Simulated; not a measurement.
# CH₄ (triplet): the correlation ladder at distance H1–H2 along a hydrogen transfer = 1.189 Å, cc-pVDZ

Aim: climb from Hartree-Fock through coupled cluster and multireference methods for CH₄ (triplet) at one geometry and basis, and see what each rung misses.

The runs use an electronic-structure code, Gaussian basis; cc-pVDZ, core rule «outside noble gas», up to 1 orbitals frozen.

The runs, in order: UHF; CCSD(T) on ROHF; CCSD(T) on UHF; BCCD(T) on ROHF; CISD; CCSDT(Q) on ROHF; CCSDT(Q) on UHF; CASSCF and MRCISD+Q, 4 electrons in 4 orbitals; CASSCF and NEVPT2, 4 electrons in 4 orbitals; CASSCF and MRCISD+Q, 8 electrons in 8 orbitals; CASSCF and NEVPT2, 8 electrons in 8 orbitals.

## Step 1: The system

The geometry derives from fragments relaxed apart (PBE0/def2-TZVP) and kept rigid, so it is no stationary point. A hydrogen atom is moved between rigid fragments.

5 atoms, charge 0, spin multiplicity 3.

Atoms are counted from 1 here; the program's logs count them from 0.

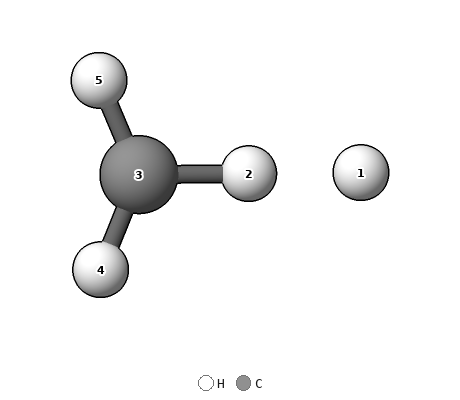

The structure; hydrogen white, carbon grey; atoms are numbered from 1 in the order of the file.

Geometry (Å):

| atom | x (Å) | y (Å) | z (Å) |
| --- | --- | --- | --- |
| H1 | -2.18411 | 0.00000 | 0.00000 |
| H2 | -0.99511 | 0.00000 | 0.00000 |
| C3 | 0.16889 | 0.00000 | 0.00000 |
| H4 | 0.58336 | 0.00000 | 0.99616 |
| H5 | 0.58336 | 0.00000 | -0.99616 |

In the tables R marks a restricted open-shell determinant and U an unrestricted one; 'valence' is the active space of 8 electrons in 8 orbitals; 'pair' is the active space of 4 electrons in 4 orbitals; energies count from the table's Hartree-Fock row.

## Step 2: UHF

File in.yaml:

```yaml
crystal:
  periodic: [false, false, false]
  atoms:
    - {symbol: H, position_ang: [-2.184110, 0.000000, 0.000000]}
    - {symbol: H, position_ang: [-0.995110, 0.000000, 0.000000]}
    - {symbol: C, position_ang: [0.168890, 0.000000, 0.000000]}
    - {symbol: H, position_ang: [0.583358, 0.000000, 0.996161]}
    - {symbol: H, position_ang: [0.583358, 0.000000, -0.996161]}
basis:
  gaussian: {orbitals: cc-pVDZ}
magnetization: {spin_polarized: true, initial_magnetization: 2}
hamiltonian: {xc: hf}
output: {orbitals: {seedname: orbitals}}
```

Command:

```bash
> dft run in.yaml --threads 1 --pin off --events-out ev --progress --plain --max-ram 2746MiB --backend cpu
```

Log:

```text
Functional definition: HF
  name "HF"
  cite "Fock, Z. Phys. 61, 126 (1930) doi:10.1007/BF01340294"
  parent pbe
  exchange = exact_x
  correlation = 0
304 factors; integrals over basis functions are off by at most 1.4e-3 eV
mean field evaluation 1: about -1088.3463 eV, gradient 1.1e1 eV
mean field evaluation 2: about -1088.3462 eV, gradient 1.1e1 eV
mean field evaluation 4: about -1089.4398 eV, gradient 1.7e0 eV
mean field evaluation 8: about -1089.4837 eV, gradient 1.4e-4 eV
mean field -1089.48362529 eV, -40.0377847510 hartree, gradient 1.9e-5 eV, S^2 2.029780; 0 other end points of the search recorded, 0 dependent functions left out
reference -1089.48362529 eV, -40.0377847510 hartree; 6, 4 occupied and 28, 30 virtual orbitals, 304 factors
Total energy: -1089.48362529 eV, -40.0377847510 hartree
```

Wall time 2.1 s (1 thread of AMD EPYC 7R13, shared host).

From the report: ⟨S²⟩ of the determinant 2.030 (pure triplet: 2.00).

## Step 3: CCSD(T) on ROHF

in.yaml, as its differences from that of step 2:

```diff
@@ -10,4 +10,4 @@
   gaussian: {orbitals: cc-pVDZ}
-magnetization: {spin_polarized: true, initial_magnetization: 2}
-hamiltonian: {xc: hf}
-output: {orbitals: {seedname: orbitals}}
+magnetization: {spin_polarized: false, initial_magnetization: 2}
+correlation: {method: ccsd_t, electrons: outside_noble_gas}
+output: {forces: true}
```

Launched as before.

Log, cut to the lines that bear on the results:

```text
Functional definition: HF
  name "HF"
  cite "Fock, Z. Phys. 61, 126 (1930) doi:10.1007/BF01340294"
  parent pbe
[...]
304 factors; integrals over basis functions are off by at most 1.4e-3 eV
[...]
mean field -1089.23753148 eV, -40.0287409701 hartree, gradient 1.6e-6 eV, S^2 2.000000; 0 other end points of the search recorded, 0 dependent functions left out
1 core orbitals not correlated: weight in the atoms' cores, before any rotation towards them, 1.000 or more for the frozen orbitals, at most 0.000 for the correlated occupied ones
reference -1089.23753148 eV, -40.0287409701 hartree; 5, 3 occupied and 28, 30 virtual orbitals, 304 factors
second order -3.70670378 eV of doubles, -0.12298330 eV of singles
cycle   1  -4.33067709 eV  change   -5.0e-1 eV  update   4.6e-2
[...]
cycle  10  -4.51773510 eV  change    2.3e-8 eV  update   3.1e-6
perturbative correction -0.08547350 eV, -0.0031410932 hartree
[...]
Total energy: -1093.84074008 eV, -40.1979057660 hartree
Atom 0 at    -2.184110     0.000000     0.000000 Å, force    -0.634795    -0.000000     0.000000 eV/Å
Atom 1 at    -0.995110     0.000000     0.000000 Å, force     0.948959     0.000000     0.000000 eV/Å
Atom 2 at     0.168890     0.000000     0.000000 Å, force    -2.079214    -0.000000    -0.000000 eV/Å
Atom 3 at     0.583358     0.000000     0.996161 Å, force     0.882525    -0.000000     0.235359 eV/Å
Atom 4 at     0.583358     0.000000    -0.996161 Å, force     0.882525    -0.000000    -0.235359 eV/Å
Dipole moment:     0.089729     0.000000     0.000000 e Å
```

Run time: 1 s. Hardware: 1 thread of AMD EPYC 7R13, shared host.

From the report: correlation -4.6032 eV; T1 0.025; largest double amplitude 0.04.

## Step 4: CCSD(T) on UHF

in.yaml, as its differences from that of step 3:

```diff
@@ -10,3 +10,3 @@
   gaussian: {orbitals: cc-pVDZ}
-magnetization: {spin_polarized: false, initial_magnetization: 2}
+magnetization: {spin_polarized: true, initial_magnetization: 2}
 correlation: {method: ccsd_t, electrons: outside_noble_gas}
```

The command is unchanged.

Log, cut to the lines that bear on the results:

```text
Functional definition: HF
  name "HF"
  cite "Fock, Z. Phys. 61, 126 (1930) doi:10.1007/BF01340294"
  parent pbe
[...]
304 factors; integrals over basis functions are off by at most 1.4e-3 eV
[...]
mean field -1089.48362529 eV, -40.0377847510 hartree, gradient 1.5e-6 eV, S^2 2.029780; 1 other end points of the search recorded, 0 dependent functions left out
1 core orbitals not correlated: weight in the atoms' cores, before any rotation towards them, 1.000 or more for the frozen orbitals, at most 0.000 for the correlated occupied ones
reference -1089.48362529 eV, -40.0377847510 hartree; 5, 3 occupied and 28, 30 virtual orbitals, 304 factors
second order -3.58827738 eV of doubles, -0.00000000 eV of singles
cycle   1  -4.08245721 eV  change   -4.9e-1 eV  update   4.5e-2
[...]
cycle  10  -4.27549299 eV  change   -7.6e-7 eV  update   3.3e-6
perturbative correction -0.08198916 eV, -0.0030130459 hartree
[...]
Total energy: -1093.84110744 eV, -40.1979192662 hartree
Atom 0 at    -2.184110     0.000000     0.000000 Å, force    -0.634934    -0.000000     0.000000 eV/Å
Atom 1 at    -0.995110     0.000000     0.000000 Å, force     0.949705    -0.000000     0.000000 eV/Å
Atom 2 at     0.168890     0.000000     0.000000 Å, force    -2.078880    -0.000000    -0.000000 eV/Å
Atom 3 at     0.583358     0.000000     0.996161 Å, force     0.882055     0.000000     0.234109 eV/Å
Atom 4 at     0.583358     0.000000    -0.996161 Å, force     0.882055     0.000000    -0.234109 eV/Å
Dipole moment:     0.089759     0.000000    -0.000000 e Å
```

It took 1 s on 1 thread of AMD EPYC 7R13, shared host.

From the report: ⟨S²⟩ of the determinant 2.030 (pure triplet: 2.00); correlation -4.3575 eV; T1 0.011; largest double amplitude 0.03.

## Step 5: BCCD(T) on ROHF

in.yaml, as its differences from that of step 4:

```diff
@@ -10,4 +10,3 @@
   gaussian: {orbitals: cc-pVDZ}
-magnetization: {spin_polarized: true, initial_magnetization: 2}
-correlation: {method: ccsd_t, electrons: outside_noble_gas}
-output: {forces: true}
+magnetization: {spin_polarized: false, initial_magnetization: 2}
+correlation: {method: bccd_t, electrons: outside_noble_gas}
```

The command is unchanged.

Log, cut to the lines that bear on the results:

```text
Functional definition: HF
  name "HF"
  cite "Fock, Z. Phys. 61, 126 (1930) doi:10.1007/BF01340294"
  parent pbe
[...]
304 factors; integrals over basis functions are off by at most 1.4e-3 eV
[...]
mean field -1089.23753148 eV, -40.0287409701 hartree, gradient 1.6e-6 eV, S^2 2.000000; 0 other end points of the search recorded, 0 dependent functions left out
1 core orbitals not correlated: weight in the atoms' cores, before any rotation towards them, 1.000 or more for the frozen orbitals, at most 0.000 for the correlated occupied ones
reference -1089.23753148 eV, -40.0287409701 hartree; 5, 3 occupied and 28, 30 virtual orbitals, 304 factors
second order -3.70670378 eV of doubles, -0.12298330 eV of singles
cycle   1  -4.35370517 eV  change   -5.2e-1 eV  update   4.6e-2
[...]
cycle   9  -4.51829754 eV  change    4.7e-6 eV  update   9.6e-6
perturbative correction -0.08472873 eV, -0.0031137235 hartree
Total energy: -1093.84055776 eV, -40.1978990657 hartree
```

Wall time 0.81 s (1 thread of AMD EPYC 7R13, shared host).

From the report: correlation -4.6030 eV; largest double amplitude 0.03.

## Step 6: CISD

in.yaml, as its differences from that of step 5:

```diff
@@ -11,2 +11,2 @@
 magnetization: {spin_polarized: false, initial_magnetization: 2}
-correlation: {method: bccd_t, electrons: outside_noble_gas}
+correlation: {active_space: {ras: {orbitals: [3, 2, 28], electrons: 8, max_holes: 2, max_particles: 2}, fixed_orbitals: true}}
```

Same command.

Log:

```text
Functional definition: HF
  name "HF"
  cite "Fock, Z. Phys. 61, 126 (1930) doi:10.1007/BF01340294"
  parent pbe
  exchange = exact_x
  correlation = 0
304 factors; integrals over basis functions are off by at most 1.4e-3 eV
mean field evaluation 1: about -1088.3283 eV, gradient 1.2e1 eV
mean field evaluation 2: about -1088.3281 eV, gradient 1.2e1 eV
mean field evaluation 4: about -1089.1976 eV, gradient 2.0e0 eV
mean field evaluation 8: about -1089.2375 eV, gradient 1.4e-4 eV
mean field -1089.23753148 eV, -40.0287409701 hartree, gradient 1.6e-6 eV, S^2 2.000000; 0 other end points of the search recorded, 0 dependent functions left out
reference -1089.23753148 eV, -40.0287409701 hartree; 6, 4 occupied and 28, 30 virtual orbitals, 304 factors
state -1093.57759237 eV, -40.1882352660 hartree
Total energy: -1093.57759237 eV, -40.1882352660 hartree
```

It took 0.75 s on 1 thread of AMD EPYC 7R13, shared host.

From the report: 17,230 determinants.

## Step 7: CCSDT(Q) on ROHF

in.yaml, as its differences from that of step 6:

```diff
@@ -11,2 +11,2 @@
 magnetization: {spin_polarized: false, initial_magnetization: 2}
-correlation: {active_space: {ras: {orbitals: [3, 2, 28], electrons: 8, max_holes: 2, max_particles: 2}, fixed_orbitals: true}}
+correlation: {method: ccsdt_q, electrons: outside_noble_gas}
```

The command is unchanged.

Log, cut to the lines that bear on the results:

```text
Functional definition: HF
  name "HF"
  cite "Fock, Z. Phys. 61, 126 (1930) doi:10.1007/BF01340294"
  parent pbe
[...]
596 factors; integrals over basis functions are off by at most 2.5e-7 eV
[...]
mean field -1089.23754098 eV, -40.0287413194 hartree, gradient 1.6e-6 eV, S^2 2.000000; 0 other end points of the search recorded, 0 dependent functions left out
1 core orbitals not correlated: weight in the atoms' cores, before any rotation towards them, 1.000 or more for the frozen orbitals, at most 0.000 for the correlated occupied ones
reference -1089.23754098 eV, -40.0287413194 hartree; 5, 3 occupied and 28, 30 virtual orbitals, 596 factors
second order -3.70671207 eV of doubles, -0.12298304 eV of singles
cycle   1  -4.33066323 eV  change   -5.0e-1 eV  update   5.0e-2
[...]
cycle  13  -4.61639401 eV  change   -4.9e-7 eV  update   6.2e-7
perturbative correction -0.00389453 eV, -0.0001431214 hartree
Total energy: -1093.85782952 eV, -40.1985337914 hartree
```

Wall time 5.5 s (1 thread of AMD EPYC 7R13, shared host).

From the report: correlation -4.6203 eV; T1 0.025; largest double amplitude 0.04.

## Step 8: CCSDT(Q) on UHF

in.yaml, as its differences from that of step 7:

```diff
@@ -10,3 +10,3 @@
   gaussian: {orbitals: cc-pVDZ}
-magnetization: {spin_polarized: false, initial_magnetization: 2}
+magnetization: {spin_polarized: true, initial_magnetization: 2}
 correlation: {method: ccsdt_q, electrons: outside_noble_gas}
```

The command is unchanged.

Log, cut to the lines that bear on the results:

```text
Functional definition: HF
  name "HF"
  cite "Fock, Z. Phys. 61, 126 (1930) doi:10.1007/BF01340294"
  parent pbe
[...]
596 factors; integrals over basis functions are off by at most 2.5e-7 eV
[...]
mean field -1089.48363410 eV, -40.0377850745 hartree, gradient 1.5e-6 eV, S^2 2.029780; 1 other end points of the search recorded, 0 dependent functions left out
1 core orbitals not correlated: weight in the atoms' cores, before any rotation towards them, 1.000 or more for the frozen orbitals, at most 0.000 for the correlated occupied ones
reference -1089.48363410 eV, -40.0377850745 hartree; 5, 3 occupied and 28, 30 virtual orbitals, 596 factors
second order -3.58828539 eV of doubles, -0.00000000 eV of singles
cycle   1  -4.08244406 eV  change   -4.9e-1 eV  update   4.9e-2
[...]
cycle  13  -4.37105869 eV  change   -4.5e-7 eV  update   6.1e-7
perturbative correction -0.00375743 eV, -0.0001380829 hartree
Total energy: -1093.85845022 eV, -40.1985566016 hartree
```

It took 4.4 s on 1 thread of AMD EPYC 7R13, shared host.

From the report: ⟨S²⟩ of the determinant 2.030 (pure triplet: 2.00); correlation -4.3748 eV; T1 0.012; largest double amplitude 0.04.

(Continued in part 2 of 2.)
